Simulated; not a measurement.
# AlNaH (doublet): correlated methods under varied settings at distance Al1–H3 = 3.100 Å

What do other methods and options give for AlNaH (doublet) at this geometry, and how long do they take?

Computed with an electronic-structure code, Gaussian basis. Level: the settings change from run to run.

35 further runs of the same task are left out: 22 for a known fault of the program, 10 that didn't finish, 3 set aside as unsound or not needed.

## 1. The geometry

The geometry derives from a PBE0/def2-TZVP stationary point (not a proven minimum). One bond is set to the value named and the two fragments are kept rigid.

3 atoms, charge 0, spin multiplicity 2.

Atoms are counted from 1 here; the program's logs count them from 0.

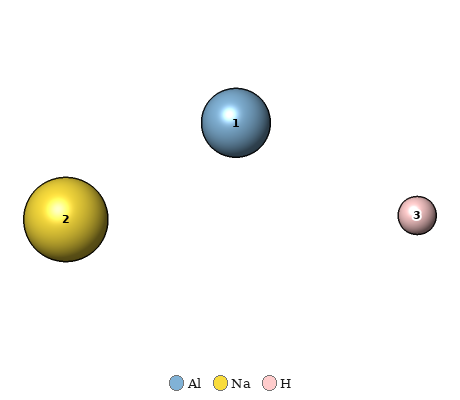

The geometry (aluminium light blue, sodium yellow, hydrogen pink); atoms are numbered from 1 in the order of the file.

As a file:

```xyz
3

Al    0.0000   -0.1207    1.3037
Na    0.0000    0.0374   -1.6678
H     0.0000    2.3767    3.1403
```

## 2. HF/def2-mTZVP

Contents of in.yaml:

```yaml
crystal:
  periodic: [false, false, false]
  atoms:
    - {symbol: Al, position_ang: [0.000000, -0.120655, 1.303740]}
    - {symbol: Na, position_ang: [0.000000, 0.037402, -1.667792]}
    - {symbol: H, position_ang: [0.000000, 2.376733, 3.140327]}
basis:
  gaussian: {orbitals: def2-mTZVP}
magnetization: {spin_polarized: true, initial_magnetization: 1}
hamiltonian: {xc: hf}
output: {orbitals: {seedname: orbitals}}
```

The run is started by

```bash
$ dft run in.yaml --threads 1 --pin off --events-out ev --progress --plain --max-ram 2393MiB
```

Output:

```text
Functional definition: HF
  name "HF"
  cite "Fock, Z. Phys. 61, 126 (1930) doi:10.1007/BF01340294"
  parent pbe
  exchange = exact_x
  correlation = 0
389 factors; integrals over basis functions are off by at most 1.7e-4 eV
mean field evaluation 1: about -10997.6626 eV, gradient 7.4e0 eV
mean field evaluation 2: about -10997.6697 eV, gradient 7.4e0 eV
mean field evaluation 4: about -10998.9948 eV, gradient 1.1e0 eV
mean field evaluation 8: about -10999.1016 eV, gradient 7.7e-1 eV
mean field evaluation 16: about -10999.6618 eV, gradient 1.3e-3 eV
mean field evaluation 32: about -10999.7467 eV, gradient 2.5e-1 eV
mean field evaluation 64: about -10998.3922 eV, gradient 5.0e0 eV
mean field evaluation 96: about -10999.7475 eV, gradient 2.6e-1 eV
mean field evaluation 128: about -10999.6683 eV, gradient 7.9e-1 eV
mean field evaluation 160: about -10998.0219 eV, gradient 2.6e0 eV
mean field evaluation 192: about -10999.3982 eV, gradient 1.8e0 eV
mean field evaluation 224: about -10998.4131 eV, gradient 5.5e0 eV
mean field evaluation 256: about -10999.5823 eV, gradient 2.8e-1 eV
mean field evaluation 288: about -10998.7829 eV, gradient 3.1e0 eV
mean field evaluation 320: about -10998.3524 eV, gradient 2.6e-1 eV
mean field evaluation 352: about -10997.6626 eV, gradient 7.4e0 eV
mean field evaluation 384: about -10999.0652 eV, gradient 7.1e-6 eV
mean field evaluation 416: about -10999.5523 eV, gradient 5.5e-1 eV
mean field -10999.75335519 eV, -404.2334799026 hartree, gradient 3.2e-6 eV, S^2 1.592206; 12 other end points of the search recorded, 0 dependent functions left out
reference -10999.75335519 eV, -404.2334799026 hartree; 13, 12 occupied and 26, 27 virtual orbitals, 389 factors
Total energy: -10999.75335519 eV, -404.2334799026 hartree
```

It took 1.4 s on 1 thread of AMD EPYC 7B13, shared host.

From the report: ⟨S²⟩ of the determinant 1.592 (pure doublet: 0.75). The determinant is far from a pure spin state, so its energy mixes those of several spin states (harmless only where they are near-degenerate, as at dissociation).

## 3. NEVPT2(1,9)/def2-mTZVP

Contents of in.yaml:

```yaml
crystal:
  periodic: [false, false, false]
  atoms:
    - {symbol: Al, position_ang: [0.000000, -0.120655, 1.303740]}
    - {symbol: Na, position_ang: [0.000000, 0.037402, -1.667792]}
    - {symbol: H, position_ang: [0.000000, 2.376733, 3.140327]}
basis:
  gaussian: {orbitals: def2-mTZVP, fitting: {mean_field: def2-universal-jkfit}}
magnetization: {spin_polarized: false, initial_magnetization: 1}
correlation: {method: sc_nevpt2, electrons: valence, active_space: {window: {electrons: 1, orbitals: 9}}}
scf: {lower_state_search: light}
```

Same command.

Output (excerpt; [...] marks lines left out):

```text
Functional definition: HF
  name "HF"
  cite "Fock, Z. Phys. 61, 126 (1930) doi:10.1007/BF01340294"
  parent pbe
[...]
258 factors; integrals over basis functions are off by at most 1.2e0 eV
[...]
mean field -10999.20959025 eV, -404.2134969096 hartree, gradient 2.2e-6 eV, S^2 0.750000; 12 other end points of the search recorded, 0 dependent functions left out
reference -10999.20959025 eV, -404.2134969096 hartree; 13, 12 occupied and 26, 27 virtual orbitals, 258 factors
state -10999.20959025 eV, -404.2134969096 hartree
state -10999.20959025 eV, -404.2134969096 hartree; corrected -11002.28089410 eV, -404.3263652443 hartree
state -10998.97763373 eV, -404.2049726649 hartree
state -10998.97763373 eV, -404.2049726649 hartree; corrected -11002.30488659 eV, -404.3272469521 hartree
state -10998.97763373 eV, -404.2049726649 hartree; corrected -11002.30488659 eV, -404.3272469521 hartree
WARN: 8 active orbitals are nearly empty or full. The corrections depend on them more than the energy does, and are more stable in an active space without them
WARN: the results are in doubt because another end's mean lies 0.232 eV lower, and its corrected mean 0.024 eV higher
Total energy: -11002.30488659 eV, -404.3272469521 hartree
In doubt: another end's mean lies 0.232 eV lower, and its corrected mean 0.024 eV higher
```

It took 4.3 s on 1 thread of AMD EPYC 7B13, shared host.

From the report: 7 determinants; active occupations 1.00, 0.00, 0.00, 0.00, 0.00, 0.00, 0.00, 0.00, 0.00. The program marks this result as in doubt; its last lines say why.

## 4. BCCD on ROHF/STO-3G

Contents of in.yaml:

```yaml
crystal:
  periodic: [false, false, false]
  atoms:
    - {symbol: Al, position_ang: [0.000000, -0.120655, 1.303740]}
    - {symbol: Na, position_ang: [0.000000, 0.037402, -1.667792]}
    - {symbol: H, position_ang: [0.000000, 2.376733, 3.140327]}
basis:
  gaussian: {orbitals: STO-3G}
magnetization: {spin_polarized: false, initial_magnetization: 1}
correlation: {method: bccd, electrons: outside_noble_gas}
scf: {lower_state_search: full}
```

Launched as before.

Output (excerpt; [...] marks lines left out):

```text
Functional definition: HF
  name "HF"
  cite "Fock, Z. Phys. 61, 126 (1930) doi:10.1007/BF01340294"
  parent pbe
[...]
186 factors; integrals over basis functions are off by at most 1.1e-4 eV
[...]
mean field -10858.12562117 eV, -399.0287566760 hartree, gradient 5.1e-6 eV, S^2 0.750000; 12 other end points of the search recorded, 0 dependent functions left out
[...]
determinant -10858.12562117 eV, -399.0287566760 hartree, with singles and doubles -10859.71934821 eV, -399.0873250644 hartree
determinant -10857.91203689 eV, -399.0209075986 hartree, with singles and doubles -10859.50899108 eV, -399.0795945826 hartree
determinant -10857.87958245 eV, -399.0197149198 hartree, with singles and doubles -10859.65794976 eV, -399.0850687131 hartree
determinant -10856.99217837 eV, -398.9871034217 hartree, with singles and doubles -10858.71516690 eV, -399.0504220821 hartree
[...]
determinant -10857.91203689 eV, -399.0209075986 hartree, with singles and doubles -10859.56943248 eV, -399.0818157630 hartree
determinant -10857.87958245 eV, -399.0197149198 hartree, with singles and doubles -10859.64699785 eV, -399.0846662380 hartree
unrestricted determinant -10858.52415462 eV, -399.0434025102 hartree, S^2 1.5697
10 core orbitals not correlated: weight in the atoms' cores, before any rotation towards them, 1.000 or more for the frozen orbitals, at most 0.000 for the correlated occupied ones
reference -10858.12562117 eV, -399.0287566760 hartree; 3, 2 occupied and 6, 7 virtual orbitals, 186 factors
second order -0.90832260 eV of doubles, -0.01037214 eV of singles
cycle   1  -1.67649156 eV  change   -3.8e-2 eV  update   1.9e-2
[...]
cycle  27  -1.61471391 eV  change    4.0e-7 eV  update   1.3e-6
WARN: the results are in doubt because among natural orbitals full CI differs from the method by -0.086 eV
Total energy: -10859.74033508 eV, -399.0880963178 hartree
In doubt: among natural orbitals full CI differs from the method by -0.086 eV
```

It took 1.1 s on 1 thread of AMD EPYC 7B13, shared host.

From the report: correlation -1.6147 eV; largest double amplitude 0.16. The program marks this result as in doubt; its last lines say why.

## 5. CASSCF(3,5)/cc-pVDZ

Changes to in.yaml since step 4:

```diff
@@ -7,5 +7,4 @@
 basis:
-  gaussian: {orbitals: STO-3G}
+  gaussian: {orbitals: cc-pVDZ, point_charges: [{charge: -0.50, position_ang: [4.546, 0.109, -0.532]}]}
 magnetization: {spin_polarized: false, initial_magnetization: 1}
-correlation: {method: bccd, electrons: outside_noble_gas}
-scf: {lower_state_search: full}
+correlation: {active_space: {window: {electrons: 3, orbitals: 5}}}
```

Same command.

Output (excerpt; [...] marks lines left out):

```text
Functional definition: HF
  name "HF"
  cite "Fock, Z. Phys. 61, 126 (1930) doi:10.1007/BF01340294"
  parent pbe
[...]
391 factors; integrals over basis functions are off by at most 5.2e-4 eV
[...]
mean field -10999.39136942 eV, -404.2201771711 hartree, gradient 1.9e-6 eV, S^2 0.750000; 14 other end points of the search recorded, 0 dependent functions left out
reference -10999.39136942 eV, -404.2201771711 hartree; 13, 12 occupied and 28, 29 virtual orbitals, 391 factors
state -11000.40433661 eV, -404.2574030285 hartree
Total energy: -11000.40433661 eV, -404.2574030285 hartree
```

Wall time 1.7 s (1 thread of AMD EPYC 7B13, shared host).

From the report: 50 determinants; active occupations 1.73, 1.00, 0.25, 0.02, 0.01.

## 6. BCCD on ROHF/cc-pVDZ

Contents of in.yaml:

```yaml
crystal:
  periodic: [false, false, false]
  atoms:
    - {symbol: Al, position_ang: [0.000000, -0.120655, 1.303740]}
    - {symbol: Na, position_ang: [0.000000, 0.037402, -1.667792]}
    - {symbol: H, position_ang: [0.000000, 2.376733, 3.140327]}
basis:
  gaussian: {orbitals: cc-pVDZ}
magnetization: {spin_polarized: false, initial_magnetization: 1}
correlation: {method: bccd, electrons: valence}
accuracy: high
```

Same command.

Output (excerpt; [...] marks lines left out):

```text
Functional definition: HF
  name "HF"
  cite "Fock, Z. Phys. 61, 126 (1930) doi:10.1007/BF01340294"
  parent pbe
[...]
823 factors; integrals over basis functions are off by at most 3.2e-9 eV
[...]
mean field -10999.29920225 eV, -404.2167900898 hartree, gradient 2.6e-8 eV, S^2 0.750000; 19 other end points of the search recorded, 0 dependent functions left out
[...]
determinant -10999.29920225 eV, -404.2167900898 hartree, with singles and doubles -11001.53612558 eV, -404.2989955061 hartree
determinant -10999.03192013 eV, -404.2069676530 hartree, with singles and doubles -11001.74482050 eV, -404.3066649030 hartree
determinant -10998.81292521 eV, -404.1989197384 hartree, with singles and doubles -11001.70144170 eV, -404.3050707615 hartree
determinant -10998.38883873 eV, -404.1833348475 hartree, with singles and doubles -11001.21272037 eV, -404.2871105838 hartree
[...]
determinant -10998.38883873 eV, -404.1833348475 hartree, with singles and doubles -11001.29477268 eV, -404.2901259504 hartree
determinant -10998.44163265 eV, -404.1852749884 hartree, with singles and doubles -11001.70277422 eV, -404.3051197305 hartree
determinant -10998.44163265 eV, -404.1852749884 hartree, with singles and doubles -11001.74799697 eV, -404.3067816360 hartree
unrestricted determinant -10999.85187614 eV, -404.2371004806 hartree, S^2 1.6013
6 core orbitals not correlated: weight in the atoms' cores, before any rotation towards them, 1.000 or more for the frozen orbitals, at most 0.000 for the correlated occupied ones
reference -10999.03192013 eV, -404.2069676530 hartree; 7, 6 occupied and 28, 29 virtual orbitals, 823 factors
second order -1.75371149 eV of doubles, -0.04952972 eV of singles
cycle   1  -2.73024058 eV  change   -1.2e-2 eV  update   6.8e-2
[...]
cycle  54  -2.70758626 eV  change   6.6e-10 eV  update   1.5e-9
Total energy: -11001.73950639 eV, -404.3064696129 hartree
```

Wall time 17 s (1 thread of AMD EPYC 7B13, shared host).

From the report: correlation -2.7076 eV; largest double amplitude 0.11.

## 7. All runs side by side

 † marks a result that the program doubts.

| level | correlated | functions | energy (eV) | time |
| --- | --- | --- | --- | --- |
| HF/def2-mTZVP |  | 39 | -10999.7534 | 1.4 s |
| NEVPT2(1,9)/def2-mTZVP † | valence | 39 | -11002.3049 | 4.3 s |
| BCCD on ROHF/STO-3G † | outside noble gas | 19 | -10859.7403 | 1.1 s |
| CASSCF(3,5)/cc-pVDZ (beside a point charge) |  | 41 | -11000.4043 | 1.7 s |
| BCCD on ROHF/cc-pVDZ | valence | 41 | -11001.7395 | 17 s |

## 8. Results

| quantity | value |
| --- | --- |
| runs | 5 |
| quickest | BCCD on ROHF/STO-3G †, 1.1 s |
| slowest | BCCD on ROHF/cc-pVDZ, 17 s |

**Reading.** Total energies in different bases, with other cores or another treatment of relativity can't be set against each other. BCCD on ROHF/cc-pVDZ took 15 times as long as BCCD on ROHF/STO-3G †; the jobs differ in more than the method.
